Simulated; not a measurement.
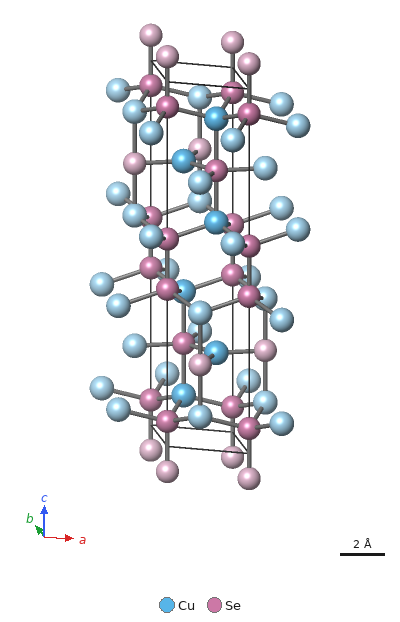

The starting structure (ball-and-stick view of the cell of the calculation, seen slightly off an axis; neighbours outside the cell are drawn fainter). Near neighbours in the crystal (not all of them lie inside the picture): Cu has 4 Se at 2.38 to 2.45 Å; Cu has 3 Se at 2.28 Å; Se has 3 Cu at 2.38 Å and 1 Se at 2.37 Å; Se has 5 Cu at 2.28 to 2.45 Å.

**Geometry relaxation of CuSe (part 1 of 3)**

CuSe (P6₃/mmc, 12 atoms in the cell), computed with DFT PBE, scalar-relativistic, plane waves, PAW, spin-polarised.

The structure derives from an entry of the Crystallography Open Database.

### Log
```
Engine: dft, aarch64-unknown-linux-gnu
Pseudopotentials: kind: paw
Pseudopotential: Cu, paw, valence charge 19, recommended cutoff 420 eV (normal), Cu.paw
Pseudopotential: Se, paw, valence charge 16, recommended cutoff 420 eV (normal), Se.paw
Functional definition: PBE
  parameter kappa = 0.804
  parameter beta = 0.06672455060314922
  exchange = pbe_x(kappa = kappa, mu = beta*pi^2/3)
  correlation = pbe_c(beta = beta)
Crystal: 12 atoms, lattice volume = 233.240 Å³
Basis set: ecut = 420 eV, 4593 PW (Γ), exchange–correlation on 54×54×240 points (8 copies of the dense FFT grid, shifted against one another)
Bands: 130, of which v1, the nominal top of the filled ones, is band 105 counted from 1 (104 counted from 0)
Symmetry: 24 space group operations
Space group: P63/mmc (ITA 194), of the structure as read, at distance tolerance 6.2e-5 Å
Magnetic group: BNS 194.263 (UNI 1493), of the structure as read, at distance tolerance 6.2e-5 Å
k-points: 20 of 128
Non-local potential: Cu, projectors of the file, l = 0: 3, l = 1: 2, l = 2: 3, l = 3: 1
Non-local potential: Se, projectors of the file, l = 0: 2, l = 1: 2, l = 2: 3, l = 3: 1
PAW form: soft (Blöchl's): semilocal exchange-correlation on the pseudo side does not see the compensation charge
PAW one-centre angular grid: Cu, 590 points (default); XC on 64 Gauss nodes
PAW one-centre angular grid: Se, 590 points (default); XC on 64 Gauss nodes
Initial density: superposition of atomic densities (chi_scale 0.1, normalization cell)
Starting moments: Σ|m| = 6 μB on 6 of 12 sites
Initial wavefunctions: pseudopotential atomic-orbital guess
Functional: x = pbe(κ = 0.804, μ = 0.2195149727645171), c = pbe(β = 0.06672455060314922)
SCF iter   1: F=—  HF=-72571.124718 eV  |F-HF|=—  |Δ(HF+E_count)|=         —  Δρ=1.25e-1 (↑1.25e-1 ↓3.06e-2)  dr2=3.90e1  dr2_m=5.71e0  M=1.456 μB ∫|m|=2.208 μB  β_m=0.30  ethr=3.10e-3  ⟨swp⟩=5.7  Hψ=18254  notcnv=0  defer=38
preconditioner: auto → Kerker (q_TF=auto, 2.681 Å⁻¹)  [metal: Δε(μ)=0.000 eV  Ē_g=9.342 eV  σ=0.050 eV  W_gap=0.00  n_scr=80 (ndim 8)  ℏωp=24.6 eV  f_vac=0.069  D(μ)=8.71/eV (n_scr^D=80)]
spin=Collinear: Kerker preconditioning applied to the charge; magnetization (m = ρ↑ − ρ↓) channel mixes plain (no charge-response kernel on spin).
SCF iter   2: F=—  HF=-72567.528143 eV  |F-HF|=—  |Δ(HF+E_count)|=    3.60e0  Δρ=6.07e-2 (↑4.70e-2 ↓6.07e-2)  dr2=1.46e0  dr2_m=5.71e0  M=0.615 μB ∫|m|=1.012 μB  β_m=0.30  ethr=3.10e-3  ⟨swp⟩=2.8  Hψ=10644  notcnv=0  defer=716
SCF iter   3: F=—  HF=-72566.931610 eV  |F-HF|=—  |Δ(HF+E_count)|=   5.97e-1  Δρ=4.95e-2 (↑4.95e-2 ↓3.01e-2)  dr2=2.00e0  dr2_m=3.15e0  M=0.433 μB ∫|m|=0.859 μB  β_m=0.30  ethr=6.96e-4  ⟨swp⟩=2.8  Hψ=10525  notcnv=0  defer=725
SCF iter   4: F=—  HF=-72566.616437 eV  |F-HF|=—  |Δ(HF+E_count)|=   3.15e-1  Δρ=3.35e-2 (↑3.35e-2 ↓2.79e-2)  dr2=4.22e-1  dr2_m=1.92e0  M=0.279 μB ∫|m|=0.614 μB  β_m=0.30  ethr=6.96e-4  ⟨swp⟩=2.0  Hψ=6304  notcnv=0  defer=725
SCF iter   5: F=—  HF=-72566.684618 eV  |F-HF|=—  |Δ(HF+E_count)|=   6.82e-2  Δρ=2.92e-2 (↑1.75e-2 ↓2.92e-2)  dr2=2.53e-1  dr2_m=1.16e0  M=0.166 μB ∫|m|=0.435 μB  β_m=0.30  ethr=2.01e-4  ⟨swp⟩=2.4  Hψ=7983  notcnv=0  defer=726
SCF iter   6: F=—  HF=-72566.805390 eV  |F-HF|=—  |Δ(HF+E_count)|=   1.21e-1  Δρ=2.36e-2 (↑1.15e-2 ↓2.36e-2)  dr2=2.72e-1  dr2_m=6.52e-1  M=0.131 μB ∫|m|=0.337 μB  β_m=0.30  ethr=1.20e-4  ⟨swp⟩=1.9  Hψ=5259  notcnv=0  defer=726
Mixer restart at iter 6: flushing history
spin-set hold released at iteration 6 (site moments contracting): the magnetisation degrees of freedom join the quasi-Newton model from the next iteration; the mixer history was flushed
SCF iter   7: F=—  HF=-72566.826079 eV  |F-HF|=—  |Δ(HF+E_count)|=   2.07e-2  Δρ=1.52e-2 (↑1.09e-2 ↓1.52e-2)  dr2=5.72e-2  dr2_m=3.62e-1  M=0.106 μB ∫|m|=0.271 μB  β_m=0.65  ethr=1.20e-4  ⟨swp⟩=2.0  Hψ=5602  notcnv=0  defer=726
SCF iter   8: F=—  HF=-72566.990496 eV  |F-HF|=—  |Δ(HF+E_count)|=   1.64e-1  Δρ=1.21e-2 (↑7.28e-3 ↓1.21e-2)  dr2=5.46e-1  dr2_m=1.35e-2  M=0.019 μB ∫|m|=0.070 μB  β_m=0.49  ethr=2.73e-5  ⟨swp⟩=2.4  Hψ=9003  notcnv=0  defer=726
SCF iter   9: F=—  HF=-72566.851858 eV  |F-HF|=—  |Δ(HF+E_count)|=   1.39e-1  Δρ=1.21e-3 (↑1.21e-3 ↓6.42e-4)  dr2=6.52e-3  dr2_m=2.98e-4  M=0.004 μB ∫|m|=0.032 μB  β_m=0.74  ethr=2.73e-5  ⟨swp⟩=2.4  Hψ=10535  notcnv=0  defer=726
SCF iter  10: F=—  HF=-72566.855690 eV  |F-HF|=—  |Δ(HF+E_count)|=   3.83e-3  Δρ=1.44e-3 (↑1.44e-3 ↓1.28e-3)  dr2=1.04e-2  dr2_m=5.08e-5  M=0.002 μB ∫|m|=0.014 μB  β_m=0.75  ethr=3.10e-6  ⟨swp⟩=2.0  Hψ=8418  notcnv=0  defer=726
SCF iter  11: F=—  HF=-72566.855585 eV  |F-HF|=—  |Δ(HF+E_count)|=   1.05e-4  Δρ=1.03e-3 (↑1.03e-3 ↓9.89e-4)  dr2=8.80e-3  dr2_m=1.01e-5  M=0.001 μB ∫|m|=0.007 μB  β_m=0.66  ethr=3.10e-6  ⟨swp⟩=2.0  Hψ=8680  notcnv=0  defer=726
SCF iter  12: F=—  HF=-72566.854828 eV  |F-HF|=—  |Δ(HF+E_count)|=   7.57e-4  Δρ=4.35e-4 (↑4.35e-4 ↓4.32e-4)  dr2=2.15e-3  dr2_m=7.49e-7  M=0.000 μB ∫|m|=0.002 μB  β_m=0.60  ethr=3.10e-6  ⟨swp⟩=1.1  Hψ=4479  notcnv=0  defer=726
SCF iter  13: F=—  HF=-72566.854695 eV  |F-HF|=—  |Δ(HF+E_count)|=   1.32e-4  Δρ=1.92e-4 (↑1.92e-4 ↓1.83e-4)  dr2=6.53e-4  dr2_m=1.87e-7  M=0.000 μB ∫|m|=0.001 μB  β_m=0.64  ethr=1.02e-6  ⟨swp⟩=1.0  Hψ=4475  notcnv=0  defer=726
SCF iter  14: F=—  HF=-72566.854678 eV  |F-HF|=—  |Δ(HF+E_count)|=   1.74e-5  Δρ=5.33e-5 (↑5.33e-5 ↓5.22e-5)  dr2=1.02e-4  dr2_m=1.41e-7  M=-0.000 μB ∫|m|=0.001 μB  β_m=0.57  ethr=3.11e-7  ⟨swp⟩=2.4  Hψ=6396  notcnv=0  defer=726
SCF iter  15: F=—  HF=-72566.854649 eV  |F-HF|=—  |Δ(HF+E_count)|=   2.93e-5  Δρ=3.13e-5 (↑2.54e-5 ↓3.13e-5)  dr2=1.46e-5  dr2_m=1.96e-7  M=-0.000 μB ∫|m|=0.001 μB  β_m=0.78  ethr=4.88e-8  ⟨swp⟩=2.0  Hψ=6665  notcnv=0  defer=726
SCF iter  16: F=—  HF=-72566.854694 eV  |F-HF|=—  |Δ(HF+E_count)|=   4.57e-5  Δρ=1.50e-5 (↑1.39e-5 ↓1.50e-5)  dr2=4.85e-6  dr2_m=2.51e-8  M=-0.000 μB ∫|m|=0.001 μB  β_m=0.89  ethr=6.94e-9  ⟨swp⟩=2.3  Hψ=6234  notcnv=0  defer=726
SCF iter  17: F=—  HF=-72566.854695 eV  |F-HF|=—  |Δ(HF+E_count)|=   9.92e-7  Δρ=5.15e-6 (↑5.15e-6 ↓4.53e-6)  dr2=4.24e-7  dr2_m=8.61e-9  M=0.000 μB ∫|m|=0.000 μB  β_m=0.90  ethr=2.31e-9  ⟨swp⟩=2.0  Hψ=7667  notcnv=0  defer=726
SCF iter  18: F=—  HF=-72566.854696 eV  |F-HF|=—  |Δ(HF+E_count)|=   1.50e-7  Δρ=4.17e-6 (↑4.17e-6 ↓2.24e-6)  dr2=1.11e-7  dr2_m=4.36e-9  M=0.000 μB ∫|m|=0.000 μB  β_m=0.79  ethr=2.02e-10  ⟨swp⟩=2.0  Hψ=7686  notcnv=0  defer=726
SCF iter  19: F=—  HF=-72566.854696 eV  |F-HF|=—  |Δ(HF+E_count)|=   6.29e-8  Δρ=8.47e-6 (↑7.16e-6 ↓8.47e-6)  dr2=4.49e-7  dr2_m=2.36e-9  M=0.000 μB ∫|m|=0.000 μB  β_m=0.57  ethr=4.76e-11  ⟨swp⟩=10.6  Hψ=25862  notcnv=0  recentre
SCF iter  20: F=—  HF=-72566.854696 eV  |F-HF|=—  |Δ(HF+E_count)|=   7.41e-8  Δρ=1.55e-6 (↑1.55e-6 ↓1.09e-6)  dr2=1.12e-8  dr2_m=8.18e-10  M=0.000 μB ∫|m|=0.000 μB  β_m=0.78  ethr=4.76e-11  ⟨swp⟩=2.0  Hψ=16071  notcnv=0
SCF iter  21: F=-72566.854696 eV  HF=-72566.854696 eV  |F-HF|=3.34e-8  |Δ(HF+E_count)|=   7.51e-9  Δρ=2.28e-6 (↑1.98e-6 ↓2.28e-6)  dr2=2.82e-8  dr2_m=1.32e-10  M=0.000 μB ∫|m|=0.000 μB  ethr=5.33e-12  ⟨swp⟩=3.1  Hψ=13002  notcnv=0
WARN: the starting moments were not kept: the SCF closed with an absolute magnetisation of 2.6e-5 μB, where they sum to 6 μB in size (6 sites). That is at most 0.1 of that sum. Measured as dr2_m measures the in/out step, that magnetisation stands 5.1e-11 eV from none, at or under the dr2_threshold of 1.0e-7 eV: it is no larger than a step whose dr2_m would equal this threshold. The system may hold no moment; this SCF shows only that its start led to no more than that. To try another start: raise the starting moments (crystal.atoms[].spin, magnetization.per_species, magnetization.initial_magnetization, or on a non-collinear deck that types none of these the spinor_matrix: blocks that start its atoms; where the total moment is fixed, keep their sum and leave initial_magnetization as it is; typed ones take the place of any that the run laid by itself, positive ones on a crystal's lanthanoids without a Hubbard term where scf.initial_density.shell_occupations: [] is typed) or, if the notice of its spin-set hold's release reads "site moments contracting" or "site moments show no strong build", lengthen the hold (scf.mixing.spin_hold: { on: { confirm: 4 } }). Each may lead to a state that holds a moment. A second SCF, from the converged charge density, with the starting moments and any scf.initial_density.shell_occupations laid on it anew, would have followed, and was not run: the deck does not ask for one (magnetization.retry_lost_moments is false, the default). To let it run, set magnetization.retry_lost_moments: true and run the deck again, where that key's refused combinations let it; where memory then withholds it, that run's warning says so.
SCF 1 converged in 21 iterations: F = -72566.854696 eV  dr2 = 2.82e-8
  greatest PAW one-centre occupation: 1.000 electrons in one spin orbital (limit 2), on the Cu atom at site 3 (counted from 0), in its partial waves of l = 0
relax step   1: F+E_penalty+E_count = -72566.85469554 eV  Δ(F+E_penalty+E_count) = +0.000e0 eV  max|allowed force component| = 3.249e-1 eV/Å  Δτ_max = 0.0000 Å  P = +4.318 GPa  Ω = 233.240 Å³  (21 SCF iters, dr2 threshold 1.00e-7 eV, accepted)
Crystal: 12 atoms, lattice volume = 242.170 Å³
Basis set: ecut = 420 eV, 4751 PW (Γ), exchange–correlation on 54×54×240 points (8 copies of the dense FFT grid, shifted against one another)
Initial density: handed on by an earlier stage of this run
Starting moments: Σ|m| = 6 μB on 6 of 12 sites; this step starts from the density that it was given
Initial wavefunctions: those handed on with the density
iter 1 solved again at ethr=4.44e-5 eV; its pass at ethr=3.10e-3 eV (dr2=9.32e-2 eV) is discarded
SCF iter   1: F=—  HF=-72567.019425 eV  |F-HF|=—  |Δ(HF+E_count)|=         —  Δρ=5.43e-3 (↑5.43e-3 ↓2.70e-3)  dr2=9.54e-2  dr2_m=1.17e-2  M=-0.005 μB ∫|m|=0.015 μB  β_m=0.30  ethr=4.44e-5  ⟨swp⟩=2.6  Hψ=20695  notcnv=0
preconditioner: auto → Resta (q_TF=auto, 2.664 Å⁻¹)  ε∞=6.9  [insulator: Δε(μ)=0.073 eV  Ē_g=9.921 eV  σ=0.050 eV  W_gap=0.56  n_scr=80 (ndim 8)  ℏωp=24.1 eV  f_vac=0.115  D(μ)=2.41/eV (n_scr^D=6)  ε∞_Penn≈6.9]
spin=Collinear: Resta preconditioning applied to the charge; magnetization (m = ρ↑ − ρ↓) channel mixes plain (no charge-response kernel on spin).
SCF iter   2: F=—  HF=-72567.007869 eV  |F-HF|=—  |Δ(HF+E_count)|=   1.16e-2  Δρ=1.88e-3 (↑1.88e-3 ↓1.68e-3)  dr2=4.75e-3  dr2_m=5.74e-3  M=-0.004 μB ∫|m|=0.012 μB  β_m=0.30  ethr=4.44e-5  ⟨swp⟩=2.0  Hψ=7599  notcnv=0
SCF iter   3: F=—  HF=-72567.007106 eV  |F-HF|=—  |Δ(HF+E_count)|=   7.64e-4  Δρ=1.66e-3 (↑1.66e-3 ↓8.08e-4)  dr2=4.46e-3  dr2_m=2.88e-3  M=-0.003 μB ∫|m|=0.009 μB  β_m=0.45  ethr=2.26e-6  ⟨swp⟩=2.0  Hψ=9250  notcnv=0
SCF iter   4: F=—  HF=-72567.007862 eV  |F-HF|=—  |Δ(HF+E_count)|=   7.56e-4  Δρ=5.42e-4 (↑5.07e-4 ↓5.42e-4)  dr2=1.92e-3  dr2_m=2.99e-5  M=-0.000 μB ∫|m|=0.003 μB  β_m=0.41  ethr=2.12e-6  ⟨swp⟩=2.0  Hψ=6822  notcnv=0
SCF iter   5: F=—  HF=-72567.007777 eV  |F-HF|=—  |Δ(HF+E_count)|=   8.48e-5  Δρ=2.85e-4 (↑2.42e-4 ↓2.85e-4)  dr2=4.17e-4  dr2_m=1.67e-5  M=-0.000 μB ∫|m|=0.002 μB  β_m=0.63  ethr=9.15e-7  ⟨swp⟩=2.0  Hψ=6376  notcnv=0
SCF iter   6: F=—  HF=-72567.007938 eV  |F-HF|=—  |Δ(HF+E_count)|=   1.61e-4  Δρ=8.95e-5 (↑8.49e-5 ↓8.95e-5)  dr2=6.84e-5  dr2_m=3.28e-7  M=0.000 μB ∫|m|=0.001 μB  β_m=0.62  ethr=1.99e-7  ⟨swp⟩=2.0  Hψ=6894  notcnv=0
SCF iter   7: F=—  HF=-72567.007940 eV  |F-HF|=—  |Δ(HF+E_count)|=   1.24e-6  Δρ=3.48e-5 (↑3.17e-5 ↓3.48e-5)  dr2=9.67e-6  dr2_m=1.44e-8  M=0.000 μB ∫|m|=0.000 μB  β_m=0.81  ethr=3.26e-8  ⟨swp⟩=2.0  Hψ=7588  notcnv=0
SCF iter   8: F=—  HF=-72567.007948 eV  |F-HF|=—  |Δ(HF+E_count)|=   8.59e-6  Δρ=1.22e-5 (↑1.09e-5 ↓1.22e-5)  dr2=1.81e-6  dr2_m=2.06e-8  M=0.000 μB ∫|m|=0.000 μB  β_m=0.81  ethr=4.60e-9  ⟨swp⟩=2.0  Hψ=8383  notcnv=0
iter 9 did not close the SCF: its close was put off for a magnetic moment that had not settled (scf_convergence_deferred on its scf_iter line)
SCF iter   9: F=-72567.007950 eV  HF=-72567.007950 eV  |F-HF|=3.40e-8  |Δ(HF+E_count)|=   1.38e-6  Δρ=6.73e-6 (↑6.73e-6 ↓5.99e-6)  dr2=3.51e-7  dr2_m=2.96e-9  M=0.000 μB ∫|m|=0.000 μB  β_m=0.80  ethr=5.71e-10  ⟨swp⟩=5.2  Hψ=19573  notcnv=0
SCF iter  10: F=-72567.007950 eV  HF=-72567.007950 eV  |F-HF|=1.05e-8  |Δ(HF+E_count)|=   1.43e-7  Δρ=1.88e-6 (↑1.68e-6 ↓1.88e-6)  dr2=3.04e-8  dr2_m=2.27e-10  M=-0.000 μB ∫|m|=0.000 μB  ethr=1.67e-10  ⟨swp⟩=1.3  Hψ=13912  notcnv=0
the starting moments were not kept: the SCF closed with an absolute magnetisation of 3.0e-5 μB, where they sum to 6 μB in size (6 sites). That is at most 0.1 of that sum. Measured as dr2_m measures the in/out step, that magnetisation stands 5.7e-11 eV from none, at or under the dr2_threshold of 1.2e-6 eV: it is no larger than a step whose dr2_m would equal this threshold.
SCF 2 converged in 10 iterations: F = -72567.007950 eV  dr2 = 3.04e-8
[... from here on the iterations of each SCF are left out, up to the last one ...]
relax step   2: F+E_penalty+E_count = -72567.00794985 eV  Δ(F+E_penalty+E_count) = -1.533e-1 eV  max|allowed force component| = 1.844e-2 eV/Å  Δτ_max = 0.0093 Å  P = +1.261 GPa  Ω = 242.170 Å³  energy of the carried Pulay correction = -2.496e-3 eV  (10 SCF iters, dr2 threshold 1.20e-6 eV, accepted)
```

Run time: the PBE cell relaxation behind this (12 atoms in its input) needed 63 s of wall time on 8 threads of Arm Neoverse V2, with a peak memory of 2 GiB. The command was `dft run input.yaml --threads 8 --pin off --max-ram 22528MiB --backend cpu --events-out ev --progress --plain --runs-dir out`. The host was shared with other jobs. The program was a development build.
